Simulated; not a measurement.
# Cost against accuracy in the optics of GaAs

Settings are changed, step by step, from a base run on GaAs.

Main program and level: unnamed code; DFT, PBE, plane-wave PAW, default files, scalar-relativistic, independent-particle optical response without local fields.

## 1. Starting point

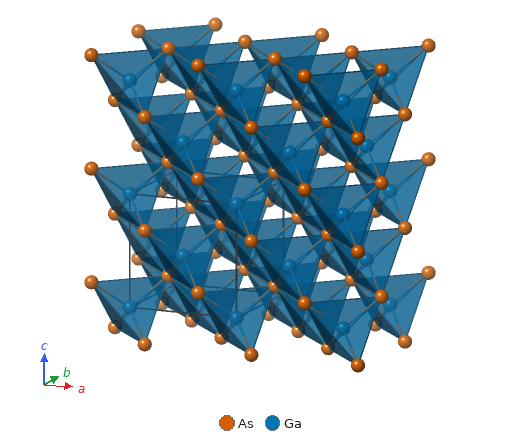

The starting structure, seen slightly off an axis (arsenic orange, gallium blue). 2×1×2 cells are drawn. This picture shows the conventional cell, with its axes. Some periodic images of atoms are drawn too.

## 2. Spectrum

The spectrum is a sum over vertical transitions between filled and empty bands at the fixed density, so many empty bands are needed.

The input, input.yaml:

```yaml
crystal:
  lattice:
    - [0.0, 2.82685, 2.82685]
    - [2.82685, 0.0, 2.82685]
    - [2.82685, 2.82685, 0.0]
  atoms:
    - { symbol: As, position: [0.75, 0.75, 0.75] }
    - { symbol: Ga, position: [0.0, 0.0, 0.0] }
kpoints:
  mp_grid: { grid: [7, 7, 7] }
scf:
  occupations: { method: fixed }
hamiltonian:
  xc: pbe
  pseudopotentials: { kind: paw }
output:
  optics:
    e_range: [0, 22]
    de: 0.05
    sigma: 0.15
    nscf_kmesh: { grid: [12, 12, 12] }
    bands: { spectra_wanted_up_to: 22 }
```

The run is started by

```console
> dft run input.yaml --threads 4 --pin off --max-ram 8192MiB --backend cpu --events-out ev --progress --plain --runs-dir out
```

Numbers of over 12 decimals in the logs are rounded to 6 here.

Output:

```text
[...]
Crystal: 2 atoms, lattice volume = 45.179 Å³
Basis set: ecut = 420 eV, 893 PW (Γ)
Bands: 18, of which v1, the nominal top of the filled ones, is band 14 counted from 1 (13 counted from 0)
[...]
Space group: F-43m (ITA 216), of the structure as read, at distance tolerance 3.6e-5 Å
k-points: 20 of 343 (time reversal used)
[...]
preconditioner: auto → none  [insulator: Δε(μ)=0.507 eV  Ē_g=15.484 eV  n_scr=14 (ndim 8)  ℏωp=23.4 eV  f_vac=0.086  ε∞_Penn≈3.3]
[...]
SCF 1 converged in 8 iterations: F = -8639.828238 eV  dr2 = 8.40e-12
[...]
SCF converged after 8 iterations
Free energy (F): -8639.828238 eV
[...]
Fermi energy:    8.186365 eV
[...]
(head of the table of spectra)
# eps_inf(xx yy zz) = 14.211352 14.211352 14.211352
# eps_inf_bands = all
# eps_inf_summed_bands(xx yy zz) = 14.158147 14.158147 14.158147
# eps_inf_completed(xx yy zz) = 14.211352 14.211352 14.211352
# k_sum = mesh_cells
# eps2_relative_error = 0.0013
# eps_inf_relative_error = 0.0037
# f_sum_n_eff(xx yy zz) = 10.694699 10.694699 10.694699 of n_electrons = 28.000000
# f_sum_n_eff_momentum_only(xx yy zz) = 9.079261 9.079261 9.079261
# n_bands = 41
# n_bands_set_by = photon_energy
# valid_up_to_ev = 33.919931
# evaluated_top_ev = 75.600000
# all_electron_strengths = true
# band_completion = completed
# lanczos_steps = 6
# wanted_up_to_ev = 22.000000
# change_inside_cells = 0.0001 (estimated)
```

It took 8.2 s on 4 threads of Intel Xeon Platinum 8488C (Sapphire Rapids), shared host; peak memory 0.83 GiB; 30 s of CPU time.

Read-outs, printed or worked out from the files:

```
electronic dielectric constant ε∞, mean over x, y and z (by symmetry where fewer were run)                                                          : 14.21
absorption onset, first axis (α over 10⁴ cm⁻¹, or the direct gap if that lies higher)                                                               : 0.7018 eV
main peak of Im epsilon, first axis                                                                                                                 : 4.238 eV
centre of weight of the strongest loss peak in the window                                                                                           : 15.76 eV
photocurrent from vertical transitions in a film 500 nm thick on a perfect mirror (two passes), AM1.5G, no front reflection, all carriers collected : 58.73 mA/cm²
least direct gap on the mesh                                                                                                                        : 0.5148 eV
bands summed                                                                                                                                        : 41
spectra valid up to                                                                                                                                 : 33.92 eV
program's estimate of the k-sum error in Im epsilon                                                                                                 : 0.13 %
electrons in the f-sum                                                                                                                              : 10.69
```

The Im ε, any direction has structure finer than the step of the table below, so its rows give means over 1 eV, whole bins alone (the curve runs from 0 to 22 eV). Peaks (eV: height): 2.3: 16.4, 4.2: 34.4.

Table of Im ε, any direction by photon energy; means over each step:

| photon energy (eV) | Im ε, any direction |
| --- | --- |
| 1 | 1.53 |
| 2 | 8.69 |
| 3 | 11.7 |
| 4 | 22.7 |
| 5 | 12.3 |
| 6 | 8.33 |
| 7 | 3.96 |
| 8 | 2.42 |
| 9 | 1.95 |
| 10 | 1.23 |
| 11 | 0.869 |
| 12 | 0.560 |
| 13 | 0.443 |
| 14 | 0.355 |
| 15 | 0.273 |
| 16 | 0.243 |
| 17 | 0.250 |
| 18 | 0.199 |
| 19 | 0.229 |
| 20 | 0.214 |
| 21 | 0.172 |

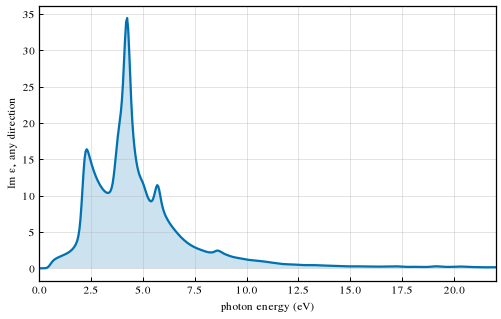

Im ε, any direction, plotted against photon energy.

## 3. Sum at the mesh points, 11×11×11

How good is the plain sum over mesh points?

input.yaml, as its differences from that of step 2:

```diff
@@ -20,3 +20,4 @@
     sigma: 0.15
-    nscf_kmesh: { grid: [12, 12, 12] }
+    nscf_kmesh: { grid: [11, 11, 11] }
+    kdotp_interpolation: "off"
     bands: { spectra_wanted_up_to: 22 }
```

Output:

```text
[...]
Crystal: 2 atoms, lattice volume = 45.179 Å³
Basis set: ecut = 420 eV, 893 PW (Γ)
Bands: 18, of which v1, the nominal top of the filled ones, is band 14 counted from 1 (13 counted from 0)
[...]
k-points: 20 of 343 (time reversal used)
[...]
SCF 1 converged in 8 iterations: F = -8639.828238 eV  dr2 = 8.40e-12
[...]
SCF converged after 8 iterations
Free energy (F): -8639.828238 eV
[...]
Fermi energy:    8.186365 eV
[...]
(head of the table of spectra)
# eps_inf(xx yy zz) = 20.026662 20.026662 20.026662
# eps_inf_bands = all
# eps_inf_summed_bands(xx yy zz) = 19.973445 19.973445 19.973445
# eps_inf_completed(xx yy zz) = 20.026662 20.026662 20.026662
# k_sum = mesh_points (output.optics.kdotp_interpolation: off)
# eps_inf_relative_error = 0.4110
# f_sum_n_eff(xx yy zz) = 10.757937 10.757937 10.757937 of n_electrons = 28.000000
# f_sum_n_eff_momentum_only(xx yy zz) = 9.171078 9.171078 9.171078
# n_bands = 41
# n_bands_set_by = photon_energy
# valid_up_to_ev = 34.024247
# evaluated_top_ev = 75.600000
# all_electron_strengths = true
# band_completion = completed
# lanczos_steps = 6
# wanted_up_to_ev = 22.000000
```

Run time: 3.5 s. Hardware: 4 threads; peak memory 0.5 GiB; 12 s of CPU time.

This step gave:

- electronic dielectric constant ε∞, mean over x, y and z (by symmetry where fewer were run): 20.03
- centre of weight of the strongest loss peak in the window: 15.75 eV
- spectra valid up to: 34.02 eV
- electrons in the f-sum: 10.76

The sum runs over mesh points 0.17 Å⁻¹ apart with no interpolation, so peaks are partly noise of the mesh and static values carry its error.

The Im ε has structure finer than the step of the table below, so its rows give means over 1 eV, whole bins alone (the curve runs from 0 to 22 eV). Peaks (eV: height): base run 2.3: 16.4, 4.2: 34.4; sum at the mesh points, 11×11×11 0.5: 17.1, 1.6: 8.34, 2.1: 26.9, 3.1: 13.8, 4.1: 40.1, 5.0: 25.9.

The runs together. The Im ε by photon energy; means over each step:

```
photon energy (eV)  base run  sum at the mesh points, 11×11×11
                 1      1.53                              3.27
                 2      8.69                              10.2
                 3      11.7                              11.1
                 4      22.7                              21.8
                 5      12.3                              14.2
                 6      8.33                              7.14
                 7      3.96                              4.53
                 8      2.42                              2.29
                 9      1.95                              2.04
                10      1.23                              1.11
                11     0.869                             0.917
                12     0.560                             0.575
                13     0.443                             0.437
                14     0.355                             0.350
                15     0.273                             0.278
                16     0.243                             0.248
                17     0.250                             0.243
                18     0.199                             0.200
                19     0.229                             0.221
                20     0.214                             0.227
                21     0.172                             0.173
```

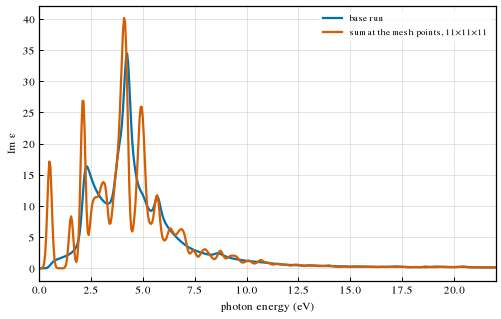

Im ε against photon energy.

ε∞ goes from 14.2 to 20.0, the least direct gap stays at 0.515 eV and the centre of weight of the strongest loss peak stays at 15.8 eV, in 43 % of the base run's time.

## 4. Norm-conserving files

The geometry of step 2 again, with the potentials and the cutoff changed.

Another family of potentials for the same physics.

This step: DFT, PBE, plane waves, norm-conserving files, scalar-relativistic, independent-particle optical response without local fields.

input.yaml, the sections that differ from step 3:

```yaml
hamiltonian:
  xc: pbe
  pseudopotentials: { kind: nc }
output:
  optics:
    e_range: [0, 22]
    de: 0.05
    sigma: 0.15
    nscf_kmesh: { grid: [12, 12, 12] }
    bands: { spectra_wanted_up_to: 22 }
# crystal, kpoints, scf: as in step 3
```

The cutoff isn't typed and follows the default for these files.

Output:

```text
[...]
Crystal: 2 atoms, lattice volume = 45.179 Å³
Basis set: ecut = 1142.878222 eV, 3839 PW (Γ)
Bands: 18, of which v1, the nominal top of the filled ones, is band 14 counted from 1 (13 counted from 0)
[...]
k-points: 20 of 343 (time reversal used)
[...]
SCF 1 converged in 7 iterations: F = -4967.829229 eV  dr2 = 1.83e-8
[...]
SCF converged after 7 iterations
Free energy (F): -4967.829229 eV
[...]
Fermi energy:    8.802515 eV
[...]
(head of the table of spectra)
# eps_inf(xx yy zz) = 14.220973 14.220973 14.220973
# eps_inf_bands = all
# eps_inf_summed_bands(xx yy zz) = 14.134995 14.134995 14.134995
# eps_inf_completed(xx yy zz) = 14.220973 14.220973 14.220973
# k_sum = mesh_cells
# eps2_relative_error = 0.0013
# eps_inf_relative_error = 0.0037
# f_sum_n_eff(xx yy zz) = 12.584966 12.584966 12.584966 of n_electrons = 28.000000
# f_sum_n_eff_momentum_only(xx yy zz) = 9.658401 9.658401 9.658401
# n_bands = 42
# n_bands_set_by = photon_energy
# valid_up_to_ev = 33.964265
# evaluated_top_ev = 76.500000
# band_completion = completed
# lanczos_steps = 11
# wanted_up_to_ev = 22.000000
# change_inside_cells = 0.0001 (estimated)
```

It took 18 s on 4 threads; peak memory 1.2 GiB.

This step gave:

```
electronic dielectric constant ε∞, mean over x, y and z (by symmetry where fewer were run)                                                          : 14.22
absorption onset, first axis (α over 10⁴ cm⁻¹, or the direct gap if that lies higher)                                                               : 0.7005 eV
main peak of Im epsilon, first axis                                                                                                                 : 4.239 eV
centre of weight of the strongest loss peak in the window                                                                                           : 15.06 eV
photocurrent from vertical transitions in a film 500 nm thick on a perfect mirror (two passes), AM1.5G, no front reflection, all carriers collected : 58.78 mA/cm²
least direct gap on the mesh                                                                                                                        : 0.5130 eV
bands summed                                                                                                                                        : 42
spectra valid up to                                                                                                                                 : 33.96 eV
electrons in the f-sum                                                                                                                              : 12.58
```

The Im ε has structure finer than the step of the table below, so its rows give means over 1 eV, whole bins alone (the curve runs from 0 to 22 eV). Peaks (eV: height): base run 2.3: 16.4, 4.2: 34.4; norm-conserving files 2.3: 16.3, 4.2: 34.2.

The runs together. Im ε against photon energy; means over each step:

| photon energy (eV) | base run | norm-conserving files |
| --- | --- | --- |
| 1 | 1.53 | 1.53 |
| 2 | 8.69 | 8.68 |
| 3 | 11.7 | 11.6 |
| 4 | 22.7 | 22.6 |
| 5 | 12.3 | 12.2 |
| 6 | 8.33 | 8.28 |
| 7 | 3.96 | 3.93 |
| 8 | 2.42 | 2.40 |
| 9 | 1.95 | 1.92 |
| 10 | 1.23 | 1.20 |
| 11 | 0.869 | 0.850 |
| 12 | 0.560 | 0.546 |
| 13 | 0.443 | 0.433 |
| 14 | 0.355 | 0.348 |
| 15 | 0.273 | 0.264 |
| 16 | 0.243 | 0.237 |
| 17 | 0.250 | 0.282 |
| 18 | 0.199 | 0.230 |
| 19 | 0.229 | 0.303 |
| 20 | 0.214 | 0.289 |
| 21 | 0.172 | 0.236 |

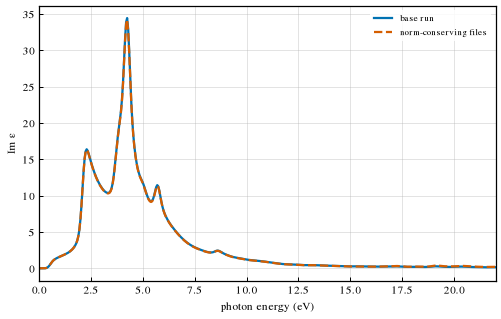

Im ε, plotted against photon energy.

ε∞ stays at 14.2, the least direct gap goes from 0.515 to 0.513 eV, the onset hardly moves (0.7018 to 0.7005 eV) and the main peak stays at 4.24 eV, at 2.2 times the base run's time.

## 5. All-electron LAPW

The same functional with all electrons and no frozen core.

This step: DFT, PBE, all-electron LAPW, scalar-relativistic, independent-particle optical response without local fields.

input.yaml, as its differences from that of step 4:

```diff
@@ -14,3 +14,3 @@
   xc: pbe
-  pseudopotentials: { kind: nc }
+  pseudopotentials: { kind: all_electron, lapw: {} }
 output:
```

Output:

```text
[...]
Crystal: 2 atoms, lattice volume = 45.179 Å³
Basis set: ecut = 367.456565 eV, 725 PW (Γ), exchange–correlation at level 2
Bands: 27, of which v1, the nominal top of the filled ones, is band 22 counted from 1 (21 counted from 0)
[...]
k-points: 20 of 343 (time reversal used)
[...]
SCF 1 converged in 9 iterations: F = -114424.445487 eV  dr2 = 3.36e-12
[...]
SCF converged after 9 iterations
Free energy (F): -114424.445487 eV
[...]
Fermi energy:    9.355959 eV
[...]
(head of the table of spectra)
# eps_inf(xx yy zz) = 18.341080 18.341080 18.341080
# eps_inf_bands = summed_not_served
# eps_inf_summed_bands(xx yy zz) = 18.341080 18.341080 18.341080
# eps_inf_relative_error = 0.3247
# f_sum_n_eff(xx yy zz) = 12.613722 12.613722 12.613722 of n_electrons = 44.000000
# n_bands = 60
# n_bands_set_by = photon_energy
# valid_up_to_ev = 40.999407
# evaluated_top_ev = 233.100000
```

Elapsed: 12 s, on 4 threads; peak memory 0.56 GiB; 44 s of CPU time.

Read-outs, printed or worked out from the files:

| Property | Result |
| --- | --- |
| electronic dielectric constant ε∞, mean over x, y and z (by symmetry where fewer were run) | 18.34 |
| centre of weight of the strongest loss peak in the window | 16.05 eV |
| least direct gap on the mesh | 0.5202 eV |
| bands summed | 60 |
| spectra valid up to | 41.00 eV |
| electrons in the f-sum | 12.61 |

The sum runs over mesh points 0.16 Å⁻¹ apart with no interpolation, so peaks are partly noise of the mesh and static values carry its error.

The Im ε has structure finer than the step of the table below, so its rows give means over 2 eV, whole bins alone (the curve runs from 0 to 22 eV). Peaks (eV: height): base run 2.3: 16.4, 4.2: 34.4; all-electron LAPW 0.5: 12.8, 1.4: 6.78, 2.1: 22.0, 3.0: 13.6, 4.2: 30.8, 4.7: 24.0, 6.5: 8.96.

The runs together. Im ε against photon energy; means over each step:

```
photon energy (eV)  base run  all-electron LAPW
                 2      8.01               8.17
                 4      17.6               18.2
                 6      7.83               7.53
                 8      2.60               2.47
                10      1.27               1.29
                12     0.586              0.560
                14     0.356              0.359
                16     0.249              0.251
                18     0.216              0.210
                20     0.219              0.222
```

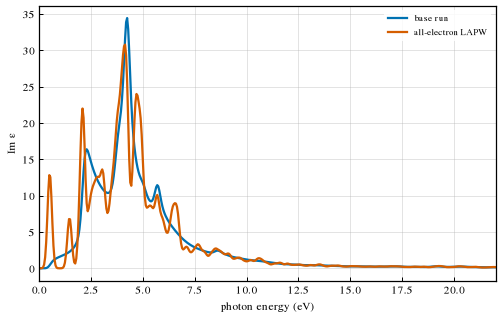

Im ε against photon energy.

ε∞ goes from 14.2 to 18.3, the least direct gap goes from 0.515 to 0.520 eV and the centre of weight of the strongest loss peak goes from 15.8 to 16.0 eV, at 1.4 times the base run's time. This run lacks the estimate for the higher bands; the summed bands alone gave 14.2 in the other. Part of this change is the error of a sum at mesh points without interpolation, not the method.

## 6. The ladder

Times are for 4 threads of Intel Xeon Platinum 8488C (Sapphire Rapids), shared host. The runs compared:

```csv
no.,run,"electronic dielectric constant ε∞, mean over x, y and z (by symmetry where fewer were run)",centre of weight of the strongest loss peak in the window (eV),least direct gap on the mesh (eV),time,memory (GiB)
1,spectrum,14.21,15.76,0.5148,8.2 s,0.83
2,"sum at the mesh points, 11×11×11 (k not converged)",20.03,15.75,0.5148,3.5 s,0.5
3,norm-conserving files,14.22,15.06,0.5130,18 s,1.2
4,all-electron LAPW (k not converged),18.34,16.05,0.5202,12 s,0.56
```

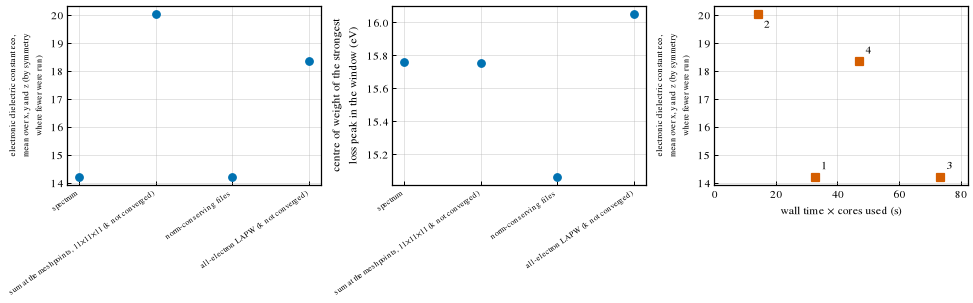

The series as plots; the last panel sets the first result against cost, with the runs numbered as in the table.

## 7. Results

```yaml
electronic_dielectric_constant_eps_infinity_mean_over_x_y_and_z_by_symmetry_where_fewer_were_run_independent_particles: 14.2
absorption_onset_first_axis_alpha_over_1e4_cm_minus1_or_the_direct_gap_if_that_lies_higher: 0.702 eV
main_peak_of_im_epsilon_first_axis: 4.24 eV
centre_of_weight_of_the_strongest_loss_peak_in_the_window_first_axis: 15.8 eV
photocurrent_from_vertical_transitions_in_a_film_500_nm_thick_on_a_perfect_mirror_two_passes_am1p5g_no_front_reflection_all_carriers_collected: 58.7 mA/cm²
```

**Reading.** ε∞ moves most in “sum at the mesh points, 11×11×11” (+41 %) and “all-electron LAPW” (+30 %, partly through the sum over k). It changes by under 1 % in “norm-conserving files”. The absorption coefficient passes 10⁴ cm⁻¹ at 0.70 eV, in the infrared, so it absorbs across the visible. Across the runs of step 6 the electronic dielectric constant ε∞, mean over x, y and z (by symmetry where fewer were run) runs from 14.2 (spectrum) to 20.0 (sum at the mesh points, 11×11×11 (k not converged)), while the wall time spans a factor of 5.2. Excitons and phonon-assisted transitions are missing, and so are local fields; PBE gaps are as a rule too small, which pulls the onset down and ε∞ up. In the base run ε includes the program's bounded estimate of what the bands above those summed add.

[Logs are printed without paths, hosts, clocks, repeated set-up lines and the standing remarks that a program may print on its own settings, such as how far it seeks lower states.]

[Hosts, paths, dates, database ids (printed as entryN), source tags and the programs' standing remarks are cut or masked in the printed files.]
